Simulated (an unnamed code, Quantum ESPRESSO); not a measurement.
# BeS (F-43m): what a setting does to the phonons, part 2 of 5

Aim: how the phonons of BeS (F-43m) move with one setting, and at what cost.

Quantum ESPRESSO 7.5; DFT LDA, scalar-relativistic, plane waves, PseudoDojo norm-conserving pseudopotentials.

So far. Step 2 (A first look): A gap of 2.9 eV opens on this mesh, so the crystal is taken as an insulator; the start stands at -3.2 GPa. Step 4 (Ground state): The cell stands at -0.008 GPa, close enough for phonons. The relaxed cell has a = 4.796 Å (conventional setting).

The database entry behind the starting cell differs from later determinations by our own check (0.1 to 0.3 % short, probably kX units), so it need not match the best structure at ambient conditions.

## (5) Linear response at Γ

At q = 0 one unit cell holds all displacements; symmetry groups them into irreducible representations that are solved one by one. The response to a field gives ε∞ and the Born charges, which polar modes need.

Contents of ph.in:

```
phonons
 &inputph
    prefix='x',
    outdir='./tmp',
    fildyn='g.dyn',
    tr2_ph=1.0d-18,
    epsil=.true.,
 /
0.000000000 0.000000000 0.000000000
```

The run is started by

```
$ OMP_NUM_THREADS=1 mpirun -n 4 ph.x -nk 4 -in ph.in > ph.out
```

What it wrote:

```text
[banners, grids, parts of the stress and lines that vanish by symmetry left out]
[banner, memory and clock lines left out]
Program PHONON v.7.5

     ./tmp/x.save/

     IMPORTANT: XC functional enforced from input :
     Exchange-correlation= PW
                           (   1   4   0   0   0   0   0)
     Any further DFT definition will be discarded
     Please, verify this is what you really want

     G-vector sticks info

     Reading collected, re-writing distributed wavefunctions in ./tmp/

     Number and degeneracy of irreps per q-point
       N         xq(1)         xq(2)         xq(3)   N irreps
       1   0.000000000   0.000000000   0.000000000       2
        3   3

     Calculation of q =    0.0000000   0.0000000   0.0000000

     phonons

     bravais-lattice index     =            0
     lattice parameter (alat)  =       6.4083  a.u.
     unit-cell volume          =     186.0828 (a.u.)^3
     number of atoms/cell      =            2
     number of atomic types    =            2
     kinetic-energy cut-off    =      88.0000  Ry
     charge density cut-off    =     352.0000  Ry
     convergence threshold     =      1.0E-18
     beta                      =       0.7000
     number of iterations used =            4
     Exchange-correlation= PW
                           (   1   4   0   0   0   0   0)

     celldm(1)=    6.40826  celldm(2)=    0.00000  celldm(3)=    0.00000
     celldm(4)=    0.00000  celldm(5)=    0.00000  celldm(6)=    0.00000

     crystal axes: (cart. coord. in units of alat)
               a(1) = ( -0.7071  0.0000  0.7071 )
               a(2) = (  0.0000  0.7071  0.7071 )
               a(3) = ( -0.7071  0.7071  0.0000 )

     reciprocal axes: (cart. coord. in units 2 pi/alat)
               b(1) = ( -0.7071 -0.7071  0.7071 )
               b(2) = (  0.7071  0.7071  0.7071 )
               b(3) = ( -0.7071  0.7071 -0.7071 )

     Atoms inside the unit cell:

     Cartesian axes

     site n.  atom      mass           positions (alat units)
        1  Be      9.0122   tau(    1) = (    0.00000    0.00000    0.00000  )
        2  S      32.0600   tau(    2) = (   -0.35355    0.35355    0.35355  )

     Computing dynamical matrix for
                    q = (   0.0000000   0.0000000   0.0000000 )

     25 Sym.Ops. (with q -> -q+G )

     G cutoff =  366.1539  (  20827 G-vectors)     FFT grid: ( 40, 40, 40)
     number of k points=    29
                       cart. coord. in units 2pi/alat
        k(    1) = (   0.0000000   0.0000000   0.0000000), wk =   0.0039062
        k(    2) = (  -0.0883883   0.0883883  -0.0883883), wk =   0.0312500
        k(    3) = (  -0.1767767   0.1767767  -0.1767767), wk =   0.0312500
        [... further k-points left out ...]

     PseudoPot. # 1 for Be read from file:
     ./pseudo/Be.upf
     Pseudo is Norm-conserving, Zval =  4.0
     Using radial grid of 1358 points,  4 beta functions with:
                l(1) =   0
                l(2) =   0
                l(3) =   1
                l(4) =   1

     PseudoPot. # 2 for S  read from file:
     ./pseudo/S.upf
     Pseudo is Norm-conserving + core correction, Zval =  6.0
     Using radial grid of 1132 points,  6 beta functions with:
                l(1) =   0
                l(2) =   0
                l(3) =   1
                l(4) =   1
                l(5) =   2
                l(6) =   2

     Mode symmetry, T_d (-43m)  point group:

     Electric field:
     Dielectric constant
     Born effective charges as d Force / d E

     Atomic displacements:
     There are    2 irreducible representations

     Representation     1      3 modes -  To be done

     Representation     2      3 modes -  To be done

     Alpha used in Ewald sum =   2.8000

     Electric Fields Calculation

      thresh= 1.000E-02 alpha_mix =  0.700 |ddv_scf|^2 =  1.848E-07

      thresh= 4.298E-05 alpha_mix =  0.700 |ddv_scf|^2 =  1.497E-08

      thresh= 1.224E-05 alpha_mix =  0.700 |ddv_scf|^2 =  7.114E-11

      thresh= 8.434E-07 alpha_mix =  0.700 |ddv_scf|^2 =  3.490E-13

      thresh= 5.908E-08 alpha_mix =  0.700 |ddv_scf|^2 =  1.480E-15

      thresh= 3.847E-09 alpha_mix =  0.700 |ddv_scf|^2 =  1.370E-17

      thresh= 3.702E-10 alpha_mix =  0.700 |ddv_scf|^2 =  1.952E-20

     End of electric fields calculation

          Dielectric constant in cartesian axis

          (       5.467147296       0.000000000       0.000000000 )
          (       0.000000000       5.467147296      -0.000000000 )
          (       0.000000000      -0.000000000       5.467147296 )

          Effective charges (d Force / dE) in cartesian axis without acoustic sum rule applied (asr)

           atom    1  Be    Mean Z*:        1.53988
      Ex  (        1.53988        0.00000        0.00000 )
      Ey  (        0.00000        1.53988        0.00000 )
      Ez  (        0.00000        0.00000        1.53988 )
           atom    2  S     Mean Z*:       -1.54892
      Ex  (       -1.54892        0.00000       -0.00000 )
      Ey  (       -0.00000       -1.54892        0.00000 )
      Ez  (        0.00000        0.00000       -1.54892 )

          Effective charges Sum: Mean:       -0.00905
             -0.00905       -0.00000        0.00000
              0.00000       -0.00905        0.00000
              0.00000        0.00000       -0.00905

          Effective charges (d Force / dE) in cartesian axis with asr applied:
           atom    1  Be    Mean Z*:        1.54440
      E*x (        1.54440        0.00000        0.00000 )
      E*y (        0.00000        1.54440       -0.00000 )
      E*z (       -0.00000       -0.00000        1.54440 )
           atom    2  S     Mean Z*:       -1.54440
      E*x (       -1.54440       -0.00000       -0.00000 )
      E*y (       -0.00000       -1.54440        0.00000 )
      E*z (        0.00000        0.00000       -1.54440 )

     Representation #   1 modes #   1   2   3

     Self-consistent Calculation

      thresh= 1.000E-02 alpha_mix =  0.700 |ddv_scf|^2 =  1.311E-07

      thresh= 3.621E-05 alpha_mix =  0.700 |ddv_scf|^2 =  8.744E-09

      thresh= 9.351E-06 alpha_mix =  0.700 |ddv_scf|^2 =  1.780E-10

      thresh= 1.334E-06 alpha_mix =  0.700 |ddv_scf|^2 =  3.074E-13

      thresh= 5.544E-08 alpha_mix =  0.700 |ddv_scf|^2 =  7.608E-15

      thresh= 8.722E-09 alpha_mix =  0.700 |ddv_scf|^2 =  1.912E-17

      thresh= 4.372E-10 alpha_mix =  0.700 |ddv_scf|^2 =  5.343E-19

     End of self-consistent calculation

     Convergence has been achieved

     Representation #   2 modes #   4   5   6

     Self-consistent Calculation

      thresh= 1.000E-02 alpha_mix =  0.700 |ddv_scf|^2 =  2.239E-07

      thresh= 4.732E-05 alpha_mix =  0.700 |ddv_scf|^2 =  3.377E-09

      thresh= 5.811E-06 alpha_mix =  0.700 |ddv_scf|^2 =  1.806E-10

      thresh= 1.344E-06 alpha_mix =  0.700 |ddv_scf|^2 =  9.311E-12

      thresh= 3.051E-07 alpha_mix =  0.700 |ddv_scf|^2 =  5.777E-14

      thresh= 2.404E-08 alpha_mix =  0.700 |ddv_scf|^2 =  3.582E-16

      thresh= 1.893E-09 alpha_mix =  0.700 |ddv_scf|^2 =  1.570E-17

      thresh= 3.963E-10 alpha_mix =  0.700 |ddv_scf|^2 =  8.694E-20

     End of self-consistent calculation

     Convergence has been achieved

     Number of q in the star =    1
     List of q in the star:
          1   0.000000000   0.000000000   0.000000000

          Dielectric constant in cartesian axis

          (       5.467147296       0.000000000       0.000000000 )
          (       0.000000000       5.467147296      -0.000000000 )
          (       0.000000000      -0.000000000       5.467147296 )

          Effective charges (d Force / dE) in cartesian axis without acoustic sum rule applied (asr)

           atom    1  Be    Mean Z*:        1.53988
      Ex  (        1.53988        0.00000        0.00000 )
      Ey  (        0.00000        1.53988        0.00000 )
      Ez  (        0.00000        0.00000        1.53988 )
           atom    2  S     Mean Z*:       -1.54892
      Ex  (       -1.54892        0.00000       -0.00000 )
      Ey  (       -0.00000       -1.54892        0.00000 )
      Ez  (        0.00000        0.00000       -1.54892 )

          Effective charges Sum: Mean:       -0.00905
             -0.00905       -0.00000        0.00000
              0.00000       -0.00905        0.00000
              0.00000        0.00000       -0.00905

          Effective charges (d Force / dE) in cartesian axis with asr applied:
           atom    1  Be    Mean Z*:        1.54440
      E*x (        1.54440        0.00000        0.00000 )
      E*y (        0.00000        1.54440       -0.00000 )
      E*z (       -0.00000       -0.00000        1.54440 )
           atom    2  S     Mean Z*:       -1.54440
      E*x (       -1.54440       -0.00000       -0.00000 )
      E*y (       -0.00000       -1.54440        0.00000 )
      E*z (        0.00000        0.00000       -1.54440 )

     Diagonalizing the dynamical matrix

     q = (    0.000000000   0.000000000   0.000000000 )

 **************************************************************************
     freq (    1) =       0.072569 [THz] =       2.420645 [cm-1]
     freq (    2) =       0.072569 [THz] =       2.420645 [cm-1]
     freq (    3) =       0.072569 [THz] =       2.420645 [cm-1]
     freq (    4) =      17.795806 [THz] =     593.604206 [cm-1]
     freq (    5) =      17.795806 [THz] =     593.604206 [cm-1]
     freq (    6) =      17.795806 [THz] =     593.604206 [cm-1]
 **************************************************************************

     Mode symmetry, T_d (-43m)  point group:

     freq (   1-   3) =          2.4  [cm-1]   --> T_2  G_15 P_4   I+R
     freq (   4-   6) =        593.6  [cm-1]   --> T_2  G_15 P_4   I+R
```

This step gave:

* miss of the charge sum rule: 0.009040 e
* largest acoustic frequency at the zone centre before the sum rule: 2.42 cm⁻¹
* highest optical zone-centre mode (no LO-TO term): 593.6 cm⁻¹
* lowest optical zone-centre mode: 593.6 cm⁻¹
* mean high-frequency dielectric constant: 5.467
* largest Born charge in size (third of the trace): 1.549 e

Born charge (rows field, columns displacement), before the sum rule (e), principal values of the symmetric part by kind of site:

| atom | atoms with these values | low | middle | high | mean |
| --- | --- | --- | --- | --- | --- |
| Be1 | 1 | 1.54 | 1.54 | 1.54 | 1.54 |
| S2 | 1 | -1.55 | -1.55 | -1.55 | -1.55 |

In full for Be1:

```
1.54 0.00 0.00
0.00 1.54 0.00
0.00 0.00 1.54
```

High-frequency dielectric tensor:

```
5.47 0.00 0.00
0.00 5.47 0.00
0.00 0.00 5.47
```

The acoustic modes at Γ come out as far as 2.4 cm⁻¹ from zero, where they should vanish, a small numerical error; the Born charges miss their sum rule by 0.0090 e, which is good.

## (6) Zone-centre analysis

A rigid shift of the crystal must cost nothing, but grids and finite bases break this; the acoustic sum rule is imposed before the matrix is diagonalised again. With Born charges the intensities follow, and the static dielectric tensor.

Contents of dynmat.in:

```
 &input
    fildyn='g.dyn',
    asr='simple',
    fileig='dynmat.eig',
    lperm=.true.,
 /
```

The run is started by

```
$ dynmat.x -in dynmat.in > dynmat.out
```

What it wrote:

```text
[banner, memory and clock lines left out]
Program DYNMAT v.7.5

     Reading Dynamical Matrix from file g.dyn
     ...Force constants read
     ...epsilon and Z* read
     A direction for q was not specified:TO-LO splitting will be absent

     Polarizability (A^3 units)
     multiply by 0.401760 for Clausius-Mossotti correction
         9.802345    0.000000    0.000000
         0.000000    9.802345   -0.000000
         0.000000   -0.000000    9.802345

     IR activities are in (D/A)^2/amu units

# mode   [cm-1]    [THz]      IR
    1     -0.00   -0.0000    0.0000
    2     -0.00   -0.0000    0.0000
    3     -0.00   -0.0000    0.0000
    4    593.60   17.7955    7.8224
    5    593.60   17.7955    7.8224
    6    593.60   17.7955    7.8224

Electronic dielectric permittivity tensor (relative, adimensional)
         5.467147    0.000000    0.000000
         0.000000    5.467147   -0.000000
         0.000000   -0.000000    5.467147

 ... with zone-center polar mode contributions
         7.184284    0.000000    0.000000
         0.000000    7.184284    0.000000
         0.000000    0.000000    7.184284
```

Numbers from this step:

| Item | Value |
| --- | --- |
| mean static dielectric constant | 7.184 |

Unit eigenvectors of the mass-weighted matrix after the sum rule; no LO-TO term. The modes at Γ (shares of kinetic energy by element, %):

| mode | frequency (cm⁻¹) | symmetry | Be % | S % |
| --- | --- | --- | --- | --- |
| 1 | 0.0 | acoustic | 22 | 78 |
| 2 | 0.0 | acoustic | 22 | 78 |
| 3 | 0.0 | acoustic | 22 | 78 |
| 4 | 593.6 | T2 | 78 | 22 |
| 5 | 593.6 | T2 | 78 | 22 |
| 6 | 593.6 | T2 | 78 | 22 |

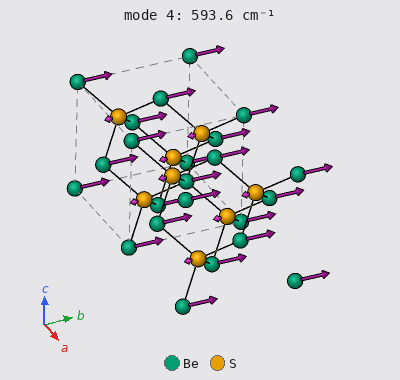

Displacement patterns of mode 4 at Γ; arrows are exaggerated. Bonds to atoms that aren't drawn are left out. 2×1×1 conventional cells are drawn. Some periodic images of atoms are drawn too.

Degenerate modes summed, no LO-TO term. Lines of the infrared spectrum (strongest = 100):

| position (cm⁻¹) | lines merged | label | IR intensity, relative |
| --- | --- | --- | --- |
| 594 | 3 | T2 | 100 |

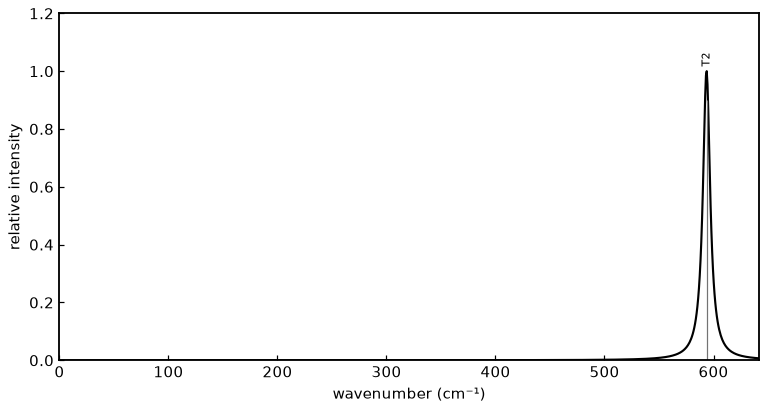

The infrared spectrum, broadened with Lorentzians of width 8 cm⁻¹; bars mark the lines.

Static dielectric tensor (ions relaxed, fixed cell):

```
7.18 0.00 0.00
0.00 7.18 0.00
0.00 0.00 7.18
```

The rule moves no optical mode by more than 0.1 cm⁻¹.

## (7) Modes along a direction of q (1 0 0)

A longitudinal polar mode sets up a macroscopic field that stiffens it; the term hangs on the direction from which q goes to zero.

Contents of dynmat.in:

```
 &input
    fildyn='g.dyn',
    asr='simple',
    fileig='dynmat.eig',
    q(1)=1.0,
    q(2)=0.0,
    q(3)=0.0,
 /
```

The run is started by

```
$ dynmat.x -in dynmat.in > dynmat.out
```

What it wrote:

```text
[banner, memory and clock lines left out]
Program DYNMAT v.7.5

     Reading Dynamical Matrix from file g.dyn
     ...Force constants read
     ...epsilon and Z* read

     Polarizability (A^3 units)
     multiply by 0.401760 for Clausius-Mossotti correction
         9.802345    0.000000    0.000000
         0.000000    9.802345   -0.000000
         0.000000   -0.000000    9.802345

     IR activities are in (D/A)^2/amu units

# mode   [cm-1]    [THz]      IR
    1     -0.00   -0.0000    0.0000
    2     -0.00   -0.0000    0.0000
    3      0.00    0.0000    0.0000
    4    593.60   17.7955    7.8224
    5    593.60   17.7955    7.8224
    6    680.46   20.3996    7.8224
```

Numbers from this step:

* highest mode moved by the LO-TO term: 680.5 cm⁻¹

Zone-centre frequencies as printed; negative means imaginary. Modes:

| mode | frequency (cm⁻¹) |
| --- | --- |
| 1 | 0 |
| 2 | 0 |
| 3 | 0 |
| 4 | 593.6 |
| 5 | 593.6 |
| 6 | 680.5 |

The field moves one mode, from 594 to 680 cm⁻¹; the others stay.

## (8) Linear response at Γ, alpha_mix 0.1

Mixing decides how fast the response converges, and should not change where it ends.

It starts from a fresh copy of the ground state of step 4.

Contents of ph.in:

```
phonons
 &inputph
    prefix='x',
    outdir='./tmp',
    fildyn='s.dyn',
    tr2_ph=1.0d-18,
    epsil=.true.,
    alpha_mix(1)=0.1,
    niter_ph=60,
 /
0.000000000 0.000000000 0.000000000
```

The run is started by

```
$ OMP_NUM_THREADS=1 mpirun -n 4 ph.x -nk 4 -in ph.in > ph.out
```

What it wrote:

```text
[banners, grids, parts of the stress and lines that vanish by symmetry left out]
[banner, memory and clock lines left out]
Program PHONON v.7.5

[...]
Exchange-correlation= PW
                           (   1   4   0   0   0   0   0)
[...]
kinetic-energy cut-off    =      88.0000  Ry
     charge density cut-off    =     352.0000  Ry
     convergence threshold     =      1.0E-18
[...]
Exchange-correlation= PW
                           (   1   4   0   0   0   0   0)
[...]
q = (   0.0000000   0.0000000   0.0000000 )
     25 Sym.Ops. (with q -> -q+G )
     G cutoff =  366.1539  (  20827 G-vectors)     FFT grid: ( 40, 40, 40)
     number of k points=    29
[...]
Mode symmetry, T_d (-43m)  point group:
[...]
Dielectric constant
[...]
End of electric fields calculation
          Dielectric constant in cartesian axis
          (       5.467148018       0.000000000      -0.000000000 )
[...]
Ey  (       -0.00000        1.53988        0.00000 )
      Ez  (       -0.00000        0.00000        1.53988 )
           atom    2  S     Mean Z*:       -1.54893
      Ex  (       -1.54893       -0.00000       -0.00000 )
      Ey  (       -0.00000       -1.54893       -0.00000 )
      Ez  (       -0.00000       -0.00000       -1.54893 )
          Effective charges Sum: Mean:       -0.00904
[...]
Effective charges (d Force / dE) in cartesian axis with asr applied:
           atom    1  Be    Mean Z*:        1.54441
[...]
atom    2  S     Mean Z*:       -1.54441
[...]
q = (    0.000000000   0.000000000   0.000000000 )
[...]
freq (    1) =      -0.053968 [THz] =      -1.800171 [cm-1]
     freq (    2) =      -0.053968 [THz] =      -1.800171 [cm-1]
     freq (    3) =      -0.053968 [THz] =      -1.800171 [cm-1]
     freq (    4) =      17.795349 [THz] =     593.588947 [cm-1]
     freq (    5) =      17.795349 [THz] =     593.588947 [cm-1]
     freq (    6) =      17.795349 [THz] =     593.588947 [cm-1]
[...]
Mode symmetry, T_d (-43m)  point group:
     freq (   1-   3) =         -1.8  [cm-1]   --> T_2  G_15 P_4   I+R
     freq (   4-   6) =        593.6  [cm-1]   --> T_2  G_15 P_4   I+R
```

The highest optical mode without the LO-TO term lies at 593.6 cm⁻¹; 36 response iterations.

## (9) Linear response at Γ, alpha_mix 0.3

It starts from a fresh copy of the ground state of step 4.

Edit ph.in of step 8 so:

```diff
@@ -7,3 +7,3 @@
     epsil=.true.,
-    alpha_mix(1)=0.1,
+    alpha_mix(1)=0.3,
     niter_ph=60,
```

What it wrote:

```text
[banners, grids, parts of the stress and lines that vanish by symmetry left out]
[banner, memory and clock lines left out]
Program PHONON v.7.5

[...]
Exchange-correlation= PW
                           (   1   4   0   0   0   0   0)
[...]
kinetic-energy cut-off    =      88.0000  Ry
     charge density cut-off    =     352.0000  Ry
     convergence threshold     =      1.0E-18
[...]
Exchange-correlation= PW
                           (   1   4   0   0   0   0   0)
[...]
q = (   0.0000000   0.0000000   0.0000000 )
     25 Sym.Ops. (with q -> -q+G )
     G cutoff =  366.1539  (  20827 G-vectors)     FFT grid: ( 40, 40, 40)
     number of k points=    29
[...]
Mode symmetry, T_d (-43m)  point group:
[...]
Dielectric constant
[...]
End of electric fields calculation
          Dielectric constant in cartesian axis
          (       5.467147311       0.000000000       0.000000000 )
[...]
Ey  (       -0.00000        1.53988       -0.00000 )
      Ez  (        0.00000       -0.00000        1.53988 )
           atom    2  S     Mean Z*:       -1.54892
      Ex  (       -1.54892        0.00000        0.00000 )
      Ey  (        0.00000       -1.54892       -0.00000 )
      Ez  (        0.00000       -0.00000       -1.54892 )
          Effective charges Sum: Mean:       -0.00905
[...]
Effective charges (d Force / dE) in cartesian axis with asr applied:
           atom    1  Be    Mean Z*:        1.54440
[...]
atom    2  S     Mean Z*:       -1.54440
[...]
q = (    0.000000000   0.000000000   0.000000000 )
[...]
freq (    1) =      -0.028746 [THz] =      -0.958878 [cm-1]
     freq (    2) =      -0.028746 [THz] =      -0.958878 [cm-1]
     freq (    3) =      -0.028746 [THz] =      -0.958878 [cm-1]
     freq (    4) =      17.795588 [THz] =     593.596913 [cm-1]
     freq (    5) =      17.795588 [THz] =     593.596913 [cm-1]
     freq (    6) =      17.795588 [THz] =     593.596913 [cm-1]
[...]
Mode symmetry, T_d (-43m)  point group:
     freq (   1-   3) =         -1.0  [cm-1]   --> T_2  G_15 P_4   I+R
     freq (   4-   6) =        593.6  [cm-1]   --> T_2  G_15 P_4   I+R
```

The highest optical mode without the LO-TO term lies at 593.6 cm⁻¹, +0.0 from the run before; 28 response iterations.

(Part 2 of 5 ends here.)

[Host names and launcher messages were left out of these logs when they were recorded.]

[Logs are printed without paths, hosts, clocks, repeated set-up lines and the standing remarks that a program may print on its own settings, such as how far it seeks lower states.]

[Hosts, paths, dates, database ids (printed as entryN), source tags and the programs' standing remarks are cut or masked in the printed files.]
